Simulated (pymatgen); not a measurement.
# Neutron powder lines of Os

Os is hexagonal, space group P6₃/mmc (No. 194). The neutron powder pattern was calculated from the crystal structure from 0° to 80° for neutrons of 1.225 Å (kinematic theory, the nuclei alone scatter, the atoms at rest). Lines under 1 % of the strongest are left out.

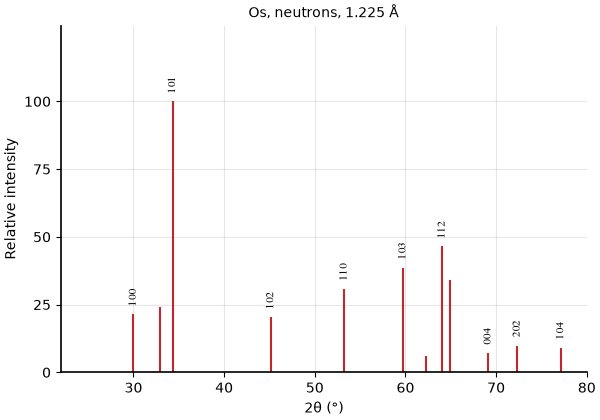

## Questions

1. Where would the line at 59.72° stand with neutrons of 1.8 Å?
2. What d belongs to the highest line, at 2θ = 34.31°?
3. (110) stands at 53.24° and (002) at 32.95°. What are a and c of this hexagonal cell?

## Answers

1. The spacing stays at 1.230 Å, so sin θ = 1.8 / (2 × 1.230) = 0.7317 and 2θ = 94.0°.
2. d = λ / (2 sin θ) = 1.2250 / (2 × sin 17.155°) = 2.077 Å; the planes are (101).
3. (110) gives a = d√(4(h² + hk + k²)/3) = 1.367 × 2.000 = 2.73 Å; (002) gives c = 2d = 2 × 2.160 = 4.32 Å.

Cost of the run (pymatgen, neutron powder pattern, Os): 2.5 s of wall time on 1 thread of Arm Neoverse N1, shared host.
